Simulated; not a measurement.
**CH₅ClGeO: single-point calculation**

CH₅ClGeO, computed with RKS PBE0/aug-cc-pVDZ.

Some settings of this run were made unusual or wrong on purpose. The geometry comes from this level: PBE0-D4/def2-TZVP. Figures and captions count atoms from 1; the log counts them from 0 in places.

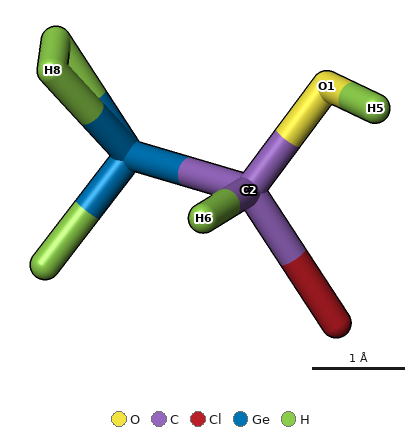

The structure (stick view, seen at a tilt; atoms are numbered from 1 in the order of the input). Sticks mark near contacts. Bond lengths as drawn: C–Cl 1.79 Å, C–Ge 1.97 Å, C–H 1.11 Å, C–O 1.45 Å, Ge–H 1.48 to 1.52 Å, H–H 0.52 Å and H–O 0.88 Å.

## What the run reported

| quantity | value |
| --- | --- |
| outcome | converged |
| total energy | −72184.9816 eV |
| SCF solution under orbital rotations | stable |
| largest force (length of the vector) | 22.940 eV/Å |
| dipole moment | 3.43 D |
| hardware | 4 threads of Arm Neoverse V2, 23 GiB of memory available, shared host |
| wall time | 3.5 s (CPU time 13 s) |
| peak memory | 0.46 GiB |

## Diagnosis

A setting was made wrong on purpose: two atoms are placed far too close. The run converged all the same; its numbers are those of the faulty input and shouldn't be used.

## Input file
```yaml
crystal:
  periodic: [false, false, false]
  atoms:
    - {symbol: O, position_ang: [-0.135147, 1.307984, -1.120831]}
    - {symbol: C, position_ang: [0.457210, 0.565784, -0.030931]}
    - {symbol: Cl, position_ang: [2.127928, 0.036892, -0.400994]}
    - {symbol: Ge, position_ang: [-0.613277, -1.020605, 0.456597]}
    - {symbol: H, position_ang: [0.386206, 1.999556, -1.251617]}
    - {symbol: H, position_ang: [0.589460, 1.250407, 0.828081]}
    - {symbol: H, position_ang: [0.013035, -1.673837, 1.681162]}
    - {symbol: H, position_ang: [-1.737798, -0.279631, 1.065135]}
    - {symbol: H, position_ang: [-2.037798, -0.579631, 0.765135]}
basis:
  gaussian: {orbitals: aug-cc-pVDZ}
hamiltonian: {xc: {name: PBE0}}
output: {forces: true}
```

Launch command:
```bash
dft run in.yaml --threads 4 --pin off --events-out ev --progress --plain --max-ram 10444MiB
```

## The program's output
```
Functional definition: PBE0
  name "PBE0"
  cite "Adamo & Barone, J. Chem. Phys. 110, 6158 (1999) doi:10.1063/1.478522"
  cite "Perdew, Burke & Ernzerhof, Phys. Rev. Lett. 77, 3865 (1996) doi:10.1103/PhysRevLett.77.3865"
  parent pbe
  parameter a = 0.25
  parameter kappa = 0.804
  parameter beta = 0.06672455060314922
  exchange = (1 - a)*pbe_x(kappa = kappa, mu = beta*pi^2/3) + a*exact_x
  correlation = pbe_c(beta = beta)
1550 factors; integrals over basis functions are off by at most 7.7e-4 eV
mean field evaluation 1: about -72180.1649 eV, gradient 4.9e1 eV
mean field evaluation 2: about -72172.5663 eV, gradient 7.8e1 eV
mean field evaluation 4: about -72184.9300 eV, gradient 3.7e0 eV
mean field evaluation 8: about -72184.9816 eV, gradient 6.3e-2 eV
mean field evaluation 16: about -72184.9816 eV, gradient 5.1e-5 eV
mean field -72184.98156385 eV, -2652.7491437336 hartree, gradient 5.1e-5 eV, S^2 0.000000; 0 other end points of the search recorded, 0 dependent functions left out
the calculation of the forces begins
reference -72184.98162530 eV, -2652.7491459918 hartree; 34, 34 occupied and 120, 120 virtual orbitals, 1550 factors
Total energy: -72184.98162530 eV, -2652.7491459918 hartree
Atom 0 at    -0.135147     1.307984    -1.120831 Å, force    -3.054635    -6.159194     2.139025 eV/Å
Atom 1 at     0.457210     0.565784    -0.030931 Å, force    -0.841303     2.277038     0.198942 eV/Å
Atom 2 at     2.127928     0.036892    -0.400994 Å, force     0.020787    -0.328848    -0.134086 eV/Å
Atom 3 at    -0.613277    -1.020605     0.456597 Å, force     4.833944    -4.700890    -4.839989 eV/Å
Atom 4 at     0.386206     1.999556    -1.251617 Å, force     3.646445     5.054188    -1.040285 eV/Å
Atom 5 at     0.589460     1.250407     0.828081 Å, force     0.130520    -0.008112    -0.296427 eV/Å
Atom 6 at     0.013035    -1.673837     1.681162 Å, force    -0.124422     0.603387     1.007950 eV/Å
Atom 7 at    -1.737798    -0.279631     1.065135 Å, force     9.519462    14.745769    14.771452 eV/Å
Atom 8 at    -2.037798    -0.579631     0.765135 Å, force   -14.130799   -11.483339   -11.806582 eV/Å
Dipole moment:    -0.291437     0.450986     0.470340 e Å
```
